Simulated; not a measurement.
# ThSiO4 (I4_1/amd): the host for defect calculations

Aim: the runs on the perfect crystal ThSiO4 (I4_1/amd) that a defect calculation needs first.

Method: plane-wave PAW DFT, PBEsol; relaxation of the host's cell and atoms, in the first sound run; inputs show where later runs differ.

## Step 1: The starting structure

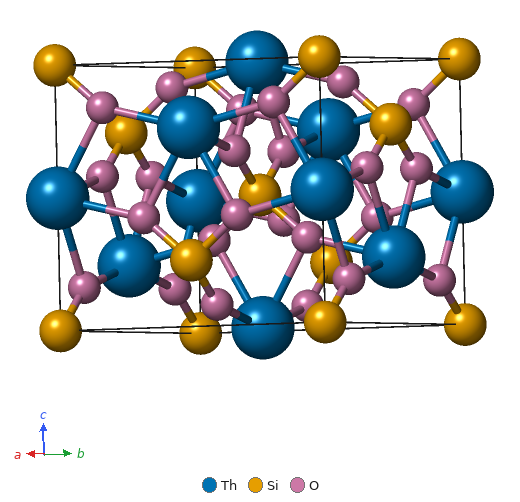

The starting structure, seen slightly off an axis (thorium blue, silicon orange, oxygen pink). This picture shows the conventional cell, with its axes. Some periodic images of atoms are drawn too.

## Step 2: Host cell relaxation

Cell and atoms are relaxed together, until forces and stress fall under their thresholds.

Input file cell/input.yaml:

```yaml
crystal:
  lattice:
    - [-3.5711228, 3.5711228, 3.167927]
    - [3.5711228, -3.5711228, 3.167927]
    - [3.5711228, 3.5711228, -3.167927]
  atoms:
    - { symbol: Th, position: [0.5, 0.5, 0.0] }
    - { symbol: Th, position: [0.25, 0.75, 0.5] }
    - { symbol: Si, position: [0.0, 0.0, 0.0] }
    - { symbol: Si, position: [0.75, 0.25, 0.5] }
    - { symbol: O, position: [0.16514533, 0.34161518, 0.17646986] }
    - { symbol: O, position: [0.73867547, 0.41514532, 0.32353014] }
    - { symbol: O, position: [0.09161518, 0.41514533, 0.67646986] }
    - { symbol: O, position: [0.16514533, 0.98867547, 0.82353014] }
    - { symbol: O, position: [0.65838482, 0.83485468, 0.82353014] }
    - { symbol: O, position: [0.58485468, 0.26132453, 0.67646986] }
    - { symbol: O, position: [0.58485467, 0.90838482, 0.32353014] }
    - { symbol: O, position: [0.01132453, 0.83485468, 0.17646986] }
basis:
  ecutwfc: 420
  xc_grid: 2
hamiltonian:
  xc: pbesol
kpoints:
  mp_grid: { grid: [6, 6, 6] }
scf:
  occupations: { method: fixed }
  max_iter: 100
relax:
  f_tol: 0.005
  max_steps: 60
  cell: {}
output:
  forces: true
  stress: true
checkpoint:
  write: "../cell.run"
  compress: false
  write_wavefunctions: false
  write_every: 100000
```

Launch:

```sh
dft run input.yaml --threads 4 --pin off --max-ram 7536MiB --backend cpu --events-out ev --progress --plain --runs-dir out
```

Numbers of over 12 decimals in the logs are rounded to 6 here.

The log of the run:

```text
[... repeated set-up lines and file paths are left out, and long positions are rounded to six places ...]
Engine: dft, aarch64-unknown-linux-gnu
Pseudopotentials: kind: paw
Pseudopotential: Th, paw, valence charge 12, recommended cutoff 420 eV (normal), Th.paw
Pseudopotential: Si, paw, valence charge 4, recommended cutoff 420 eV (normal), Si.paw
Pseudopotential: O, paw, valence charge 6, recommended cutoff 420 eV (normal), O.paw
Functional definition: PBEsol
  exchange = pbesol_x
  correlation = pbesol_c
Crystal: 12 atoms, lattice volume = 161.601 Å³
Basis set: ecut = 420 eV, 3127 PW (Γ), exchange–correlation on 80×80×80 points (8 copies of the dense FFT grid, shifted against one another)
Bands: 52, of which v1, the nominal top of the filled ones, is band 40 counted from 1 (39 counted from 0)
Symmetry: 16 space group operations
Space group: I41/amd (ITA 141), of the structure as read, at distance tolerance 5.4e-5 Å
k-points: 30 of 216
Non-local potential: Th, projectors of the file, l = 0: 3, l = 1: 2, l = 2: 2, l = 3: 3
Non-local potential: Si, projectors of the file, l = 0: 2, l = 1: 2, l = 2: 2
Non-local potential: O, projectors of the file, l = 0: 2, l = 1: 2, l = 2: 1
PAW form: soft (Blöchl's): semilocal exchange-correlation on the pseudo side does not see the compensation charge
PAW frozen core: Th, regenerated for the run's functional, and the local potential with it (the file was generated under x = pbe(κ = 0.804, μ = 0.219515), c = pbe(β = 0.066725))
PAW frozen core: Si, regenerated for the run's functional, and the local potential with it (the file was generated under x = pbe(κ = 0.804, μ = 0.219515), c = pbe(β = 0.066725))
PAW frozen core: O, regenerated for the run's functional, and the local potential with it (the file was generated under x = pbe(κ = 0.804, μ = 0.219515), c = pbe(β = 0.066725))
PAW one-centre angular grid: Th, 590 points (default); XC on 64 Gauss nodes
PAW one-centre angular grid: Si, 110 points (default); XC on 64 Gauss nodes
PAW one-centre angular grid: O, 110 points (default); XC on 64 Gauss nodes
Initial density: superposition of atomic densities (neutral atoms: chi_scale 0, normalization atom), corrected by the library's trained network
Initial wavefunctions: pseudopotential atomic-orbital guess
Functional: x = pbesol(κ = 0.804, μ = 0.123457), c = pbesol(β = 0.046)
SCF iter   1: F=—  HF=-31862.545714 eV  |F-HF|=—  |Δ(HF+E_count)|=         —  Δρ=1.43e-2  dr2=2.84e-1  ethr=1.77e-3  ⟨swp⟩=5.1  Hψ=5558  notcnv=0  defer=267
preconditioner: auto → Resta (q_TF=auto, 2.427 Å⁻¹)  ε∞=4.9  [insulator: Δε(μ)=4.668 eV  Ē_g=12.860 eV  n_scr=42 (ndim 8)  ℏωp=25.5 eV  f_vac=0.032  ε∞_Penn≈4.9]
SCF iter   2: F=—  HF=-31862.478499 eV  |F-HF|=—  |Δ(HF+E_count)|=   6.72e-2  Δρ=2.87e-3  dr2=5.91e-3  ethr=3.55e-4  ⟨swp⟩=2.5  Hψ=2651  notcnv=0  defer=294
SCF iter   3: F=—  HF=-31862.479177 eV  |F-HF|=—  |Δ(HF+E_count)|=   6.78e-4  Δρ=1.25e-3  dr2=1.32e-3  ethr=7.39e-6  ⟨swp⟩=2.5  Hψ=2458  notcnv=0  defer=210
automatic band count: iteration 3 solves 49 bands in place of 52: the levels show a gap, and the empty bands left out lie too high to hold charge; the band table lists the bands solved (type scf.n_extra_bands for more)
SCF iter   4: F=—  HF=-31862.480171 eV  |F-HF|=—  |Δ(HF+E_count)|=   9.94e-4  Δρ=1.50e-4  dr2=3.94e-5  ethr=1.65e-6  ⟨swp⟩=2.9  Hψ=2593  notcnv=0  defer=210
SCF iter   5: F=—  HF=-31862.480291 eV  |F-HF|=—  |Δ(HF+E_count)|=   1.21e-4  Δρ=3.39e-5  dr2=2.35e-6  ethr=4.92e-8  ⟨swp⟩=2.0  Hψ=2101  notcnv=0  defer=159
SCF iter   6: F=—  HF=-31862.480293 eV  |F-HF|=—  |Δ(HF+E_count)|=   1.56e-6  Δρ=1.01e-5  dr2=2.33e-7  ethr=2.94e-9  ⟨swp⟩=2.8  Hψ=2490  notcnv=0  defer=156
SCF iter   7: F=-31862.480293 eV  HF=-31862.480293 eV  |F-HF|=8.32e-9  |Δ(HF+E_count)|=   2.38e-7  Δρ=2.18e-6  dr2=9.91e-9  ethr=1.25e-10  ⟨swp⟩=4.0  Hψ=5147  notcnv=0
SCF 1 converged in 7 iterations: F = -31862.480293 eV  dr2 = 9.91e-9
  greatest PAW one-centre occupation: 0.980 electrons in one spin orbital (limit 2), on the Th atom at site 1 (counted from 0), in its partial waves of l = 0
relax step   1: F+E_penalty+E_count = -31862.48029314 eV  Δ(F+E_penalty+E_count) = +0.000e0 eV  max|allowed force component| = 3.109e-1 eV/Å  Δτ_max = 0.0000 Å  P = -1.208 GPa  Ω = 161.601 Å³  (7 SCF iters, dr2 threshold 1.00e-7 eV, accepted)
[... the SCF cycles and remarks between the steps are left out from here to the last step ...]
relax step   2: F+E_penalty+E_count = -31862.43824631 eV  Δ(F+E_penalty+E_count) = +4.205e-2 eV  max|allowed force component| = 2.775e-1 eV/Å  Δτ_max = 0.0247 Å  P = +5.252 GPa  Ω = 156.033 Å³  energy of the carried Pulay correction = +2.145e-2 eV  (6 SCF iters, dr2 threshold 1.20e-6 eV, rejected (line search))
relax step   3: F+E_penalty+E_count = -31862.51162248 eV  Δ(F+E_penalty+E_count) = -3.133e-2 eV  max|allowed force component| = 6.713e-2 eV/Å  Δτ_max = 0.0100 Å  P = +0.306 GPa  Ω = 160.037 Å³  energy of the carried Pulay correction = +5.951e-3 eV  (9 SCF iters, accepted)
relax step   4: F+E_penalty+E_count = -31862.51188748 eV  Δ(F+E_penalty+E_count) = -2.650e-4 eV  max|allowed force component| = 5.478e-3 eV/Å  Δτ_max = 0.0031 Å  P = +0.012 GPa  Ω = 160.203 Å³  energy of the carried Pulay correction = +5.315e-3 eV  (5 SCF iters, dr2 threshold 4.68e-7 eV, accepted)
relax step   5: F+E_penalty+E_count = -31862.51188861 eV  Δ(F+E_penalty+E_count) = -1.125e-6 eV  max|allowed force component| = 5.733e-4 eV/Å  Δτ_max = 0.0007 Å  P = -0.006 GPa  Ω = 160.211 Å³  energy of the carried Pulay correction = +5.283e-3 eV  (5 SCF iters, dr2 threshold 8.22e-9 eV, accepted)
relax step   6: F+E_penalty+E_count = -31862.50693202 eV  Δ(F+E_penalty+E_count) = +4.957e-3 eV  max|allowed force component| = 8.043e-4 eV/Å  Δτ_max = 0.0000 Å  P = -0.059 GPa  Ω = 160.211 Å³  stress off target by 9.50e-2 GPa  SCF on the basis re-selected at this cell (its energy is not comparable with the rows above)  (5 SCF iters)
relax step   7: F+E_penalty+E_count = -31862.50711231 eV  Δ(F+E_penalty+E_count) = -1.803e-4 eV  max|allowed force component| = 4.466e-4 eV/Å  Δτ_max = 0.0001 Å  P = -0.001 GPa  Ω = 160.166 Å³  energy of the carried Pulay correction = +1.690e-4 eV  (4 SCF iters, dr2 threshold 2.26e-8 eV, accepted)
iter 1 solved again at ethr=3.40e-7 eV; its pass at ethr=3.10e-3 eV (dr2=2.72e-4 eV) is discarded
SCF iter   1: F=—  HF=-31862.506919 eV  |F-HF|=—  |Δ(HF+E_count)|=         —  Δρ=3.82e-6  dr2=3.19e-8  ethr=3.40e-7  ⟨swp⟩=3.2  Hψ=9891  notcnv=0  defer=300
eigensolver tolerance schedule: the retry pair's looser diagonalisation over-reported the residual by 8515.77 of it (diagonalisation noise at 14.05 of the residual, at the tolerance the schedule requests for it); [...]
SCF iter   2: F=—  HF=-31862.507022 eV  |F-HF|=—  |Δ(HF+E_count)|=   1.03e-4  Δρ=2.43e-6  dr2=1.07e-8  ethr=3.99e-11  ⟨swp⟩=3.9  Hψ=3533  notcnv=0  defer=291
SCF iter   3: F=—  HF=-31862.507022 eV  |F-HF|=—  |Δ(HF+E_count)|=   1.51e-9  Δρ=1.27e-6  dr2=4.13e-9  ethr=1.34e-11  ⟨swp⟩=2.2  Hψ=2016  notcnv=0  defer=291
SCF iter   4: F=—  HF=-31862.507022 eV  |F-HF|=—  |Δ(HF+E_count)|=   2.08e-9  Δρ=9.44e-7  dr2=1.19e-9  ethr=5.16e-12  ⟨swp⟩=2.0  Hψ=2355  notcnv=0  defer=291
SCF iter   5: F=—  HF=-31862.507022 eV  |F-HF|=—  |Δ(HF+E_count)|=  7.28e-11  Δρ=3.40e-7  dr2=2.08e-10  ethr=1.48e-12  ⟨swp⟩=2.0  Hψ=2168  notcnv=0  defer=291
SCF iter   6: F=-31862.507022 eV  HF=-31862.507022 eV  |F-HF|=0.00e0  |Δ(HF+E_count)|=  4.00e-11  Δρ=5.98e-8  dr2=7.51e-12  ethr=1.00e-12  ⟨swp⟩=4.0  Hψ=4833  notcnv=0
SCF 8 converged in 6 iterations: F = -31862.507022 eV  dr2 = 7.51e-12
relax step   8: F+E_penalty+E_count = -31862.50702228 eV  Δ(F+E_penalty+E_count) = +9.003e-5 eV  max|allowed force component| = 4.336e-4 eV/Å  Δτ_max = 0.0000 Å  P = -0.002 GPa  Ω = 160.166 Å³  stress off target by 6.00e-3 GPa  SCF on the basis re-selected at this cell (its energy is not comparable with the rows above)  (6 SCF iters)
basis re-selected at this cell: Δ(F+E_penalty+E_count) = +9.003e-5 eV, ΔP = -0.001 GPa vs the last step (what re-selecting the basis moved, of the pressure what is left beyond the Pulay correction that the steps carried, after the strain that the cell walked [...]
SCF converged after 6 iterations
Free energy (F): -31862.507022 eV
Harris-Foulkes:  -31862.507022 eV  (|F-HF|=0.00e0)
Internal energy: -31862.507022 eV  (E = F + TS)
E sigma→0 (E₀):  -31862.507022 eV
Fermi energy:    7.635063 eV
--- Per-component energies (eV) ---
  E_band       = -97.818031
  E_kinetic    = 1960.038342
  E_local      = -3870.049774  (includes V_loc(G=0)·N_el)
  E_nonlocal   = 751.463187
  E_hartree    = 1328.572575
  E_xc         = -1473.450327
  E_vxc        = -1208.733497  (∫ρ·V_xc dr)
  E_paw        = -25965.714873  (= ΣΔE_a)
  E_vpaw       = -387.701159  (= ΣTr[D̂ρ^β])
  E_aug_tail   = 0.019755  (compensation charges beyond the density's cutoff)
  E_ewald      = -4594.005991
  E_core_change = 0.620082  (= ΣΔE_core)
  E_smearing   = -0.000000  (= −TS)
  E_closure    = 0.000000  (closes the sum)
  Σ components = -31862.507022   (vs F -31862.507022, Δ=0.00e0)
--- Forces (eV/Å), atoms counted from 1 ---
  atom   1  Th    -0.00000000     0.00000000     0.00000000
  atom   2  Th    -0.00000000     0.00000000     0.00000000
  atom   3  Si     0.00000000    -0.00000000     0.00000000
  atom   4  Si     0.00000000     0.00000000     0.00000000
  atom   5  O     -0.00043364     0.00000000     0.00004309
  atom   6  O     -0.00000000     0.00043364     0.00004309
  atom   7  O     -0.00000000    -0.00043364     0.00004309
  atom   8  O      0.00043364     0.00000000     0.00004309
  atom   9  O     -0.00000000     0.00043364    -0.00004309
  atom  10  O     -0.00043364     0.00000000    -0.00004309
  atom  11  O      0.00043364    -0.00000000    -0.00004309
  atom  12  O      0.00000000    -0.00043364    -0.00004309
  max |Σ_I F_I| component: 5.48e-18 eV/Å
--- Stress (GPa, compression-positive) ---
        0.000610      -0.000000      -0.000000
       -0.000000       0.000610       0.000000
        0.000000       0.000000      -0.005999
  P = ⅓ Tr σ = -0.0016 GPa (-0.016 kbar)
--- Relaxed structure (6 steps of the walk, 5 accepted, 2 SCFs on fresh bases) ---
  F+E_penalty+E_count = -31862.50702228 eV   max|allowed force component| = 4.336e-4 eV/Å   (the final SCF, on the basis selected at the relaxed cell)
  cell:  # Å, volume = 160.1660 Å³
    - [-3.564877, 3.564877, 3.150803]
    - [3.564877, -3.564877, 3.150803]
    - [3.564877, 3.564877, -3.150803]
  atoms:
    - { symbol: Th, position: [0.5, 0.500000, 0] }
    - { symbol: Th, position: [0.250000, 0.75, 0.5] }
    - { symbol: Si, position: [2.646195988173728e-17, -1.510849050797316e-17, 0] }
    - { symbol: Si, position: [0.75, 0.250000, 0.500000] }
    - { symbol: O, position: [0.166910, 0.344141, 0.177230] }
    - { symbol: O, position: [0.739680, 0.416910, 0.322770] }
    - { symbol: O, position: [0.094141, 0.416910, 0.677230] }
    - { symbol: O, position: [0.166910, 0.989680, 0.822770] }
    - { symbol: O, position: [0.655859, 0.833090, 0.822770] }
    - { symbol: O, position: [0.583090, 0.260320, 0.677230] }
    - { symbol: O, position: [0.583090, 0.905859, 0.322770] }
    - { symbol: O, position: [0.010320, 0.833090, 0.177230] }
```

Run time: 28 s. Hardware: 4 threads of Arm Neoverse V1, shared host; peak memory 0.62 GiB.

Step by step:

```tsv
step	energy less that of the first step (eV)	largest force component (eV/Å)	pressure (GPa)	volume (Å³)
1	0.0000	0.3109	-1.21	161.60
2	0.0420	0.2775	5.25	156.03
3	-0.0313	0.0671	0.31	160.04
4	-0.0316	0.0055	0.01	160.20
5	-0.0316	0.0006	-0.01	160.21
6	-0.0266	0.0008	-0.06	160.21
7	-0.0268	0.0004	0.00	160.17
8*	-0.0267	0.0004	0.00	160.17
```

Relaxation steps marked * repeat the geometry before them on a plane-wave basis chosen anew for their cell, so energy and pressure can jump there. The log counts 2 steps on a newly chosen plane-wave basis, not all of them marked here; energy and pressure can jump at such steps. Relaxation step 2 was tried and not accepted.

Forces are held to the 16 operations that the run works with; a distortion that breaks them can't arise in this run.

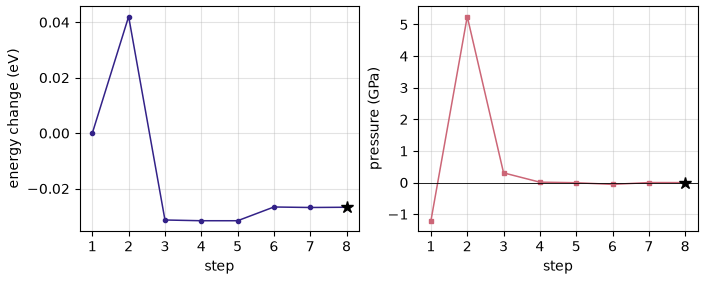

Energy and pressure along the relaxation. Stars mark steps on a basis chosen anew.

```tsv
conventional cell, symmetrised	before	after	change
a (Å)	7.142	7.130	-0.2 %
b (Å)	7.142	7.130	-0.2 %
c (Å)	6.336	6.302	-0.5 %
volume (Å³/atom)	13.47	13.35	-0.9 %
```

The atoms that moved most (Å, as changes of fractional coordinates times the final cell):

```tsv
atom	dx	dy	dz	length
O9	0.000	-0.005	-0.011	0.012
O11	-0.005	0.000	-0.011	0.012
O10	0.005	0.000	-0.011	0.012
O6	0.000	-0.005	0.011	0.012
O12	0.000	0.005	-0.011	0.012
O5	0.005	0.000	0.011	0.012
O7	0.000	0.005	0.011	0.012
O8	-0.005	0.000	0.011	0.012
```

This step gave:

```
pressure : -0.001593 GPa
```

The relaxation ends with a largest force component of 4.3e-4 eV/Å and a pressure of 0.00 GPa.

## Step 3: Primitive cell on a dense mesh

A dense mesh gives the host's converged energy, against which the supercell's sampling is tested.

This step: plane-wave PAW DFT, PBEsol; single point of the host's primitive cell on a dense mesh.

Input file dense/input.yaml:

```yaml
crystal:
  lattice:
    - [-3.5648774346, 3.5648774346, 3.1508029235]
    - [3.5648774346, -3.5648774346, 3.1508029235]
    - [3.5648774346, 3.5648774346, -3.1508029235]
  atoms:
    - { symbol: Th, position: [0.5, 0.5, 0.0] }
    - { symbol: Th, position: [0.25, 0.75, 0.5] }
    - { symbol: Si, position: [0.0, 0.0, 0.0] }
    - { symbol: Si, position: [0.75, 0.25, 0.5] }
    - { symbol: O, position: [0.1669104864, 0.3441408739, 0.1772303875] }
    - { symbol: O, position: [0.7396800989, 0.4169104864, 0.3227696125] }
    - { symbol: O, position: [0.0941408739, 0.4169104864, 0.6772303875] }
    - { symbol: O, position: [0.1669104864, 0.9896800989, 0.8227696125] }
    - { symbol: O, position: [0.6558591261, 0.8330895136, 0.8227696125] }
    - { symbol: O, position: [0.5830895136, 0.2603199011, 0.6772303875] }
    - { symbol: O, position: [0.5830895136, 0.9058591261, 0.3227696125] }
    - { symbol: O, position: [0.0103199011, 0.8330895136, 0.1772303875] }
basis:
  ecutwfc: 420
  xc_grid: 2
hamiltonian:
  xc: pbesol
kpoints:
  mp_grid: { grid: [6, 6, 6] }
scf:
  occupations: { method: fermi_dirac, width: 0.01 }
  max_iter: 80
```

The log of the run:

```text
[...]
Crystal: 12 atoms, lattice volume = 160.166 Å³
Basis set: ecut = 420 eV, 3111 PW (Γ), exchange–correlation on 80×80×80 points (8 copies of the dense FFT grid, shifted against one another)
Bands: 52, of which v1, the nominal top of the filled ones, is band 40 counted from 1 (39 counted from 0)
Symmetry: 16 space group operations
[...]
k-points: 30 of 216
[...]
SCF iter   1: F=—  HF=-31862.572300 eV  |F-HF|=—  |Δ(HF+E_count)|=         —  Δρ=1.45e-2  dr2=2.86e-1  ethr=1.77e-3  ⟨swp⟩=7.1  Hψ=6652  notcnv=0
[...]
SCF iter   7: F=-31862.507022 eV  HF=-31862.507022 eV  |F-HF|=7.11e-9  |Δ(HF+E_count)|=   2.59e-7  Δρ=2.41e-6  dr2=1.24e-8  ethr=2.00e-10  ⟨swp⟩=2.0  Hψ=2760  notcnv=0
SCF 1 converged in 7 iterations: F = -31862.507022 eV  dr2 = 1.24e-8
[...]
SCF converged after 7 iterations
Free energy (F): -31862.507022 eV
[...]
Internal energy: -31862.507022 eV  (E = F + TS)
E sigma→0 (E₀):  -31862.507022 eV
Fermi energy:    10.133050 eV
[...]
```

Wall time 3.4 s (4 threads); peak memory 0.61 GiB.

[end of part 1 of 3]

[Logs are printed without paths, hosts, clocks, repeated set-up lines and the standing remarks that a program may print on its own settings, such as how far it seeks lower states.]

[Hosts, paths, dates, database ids (printed as entryN), source tags and the programs' standing remarks are cut or masked in the printed files.]

[Runs of the host that timed out are not shown.]

[For some hosts the program warned that the k-mesh of the response run may be too coarse for force constants and the static dielectric constant; such warnings are not always shown.]
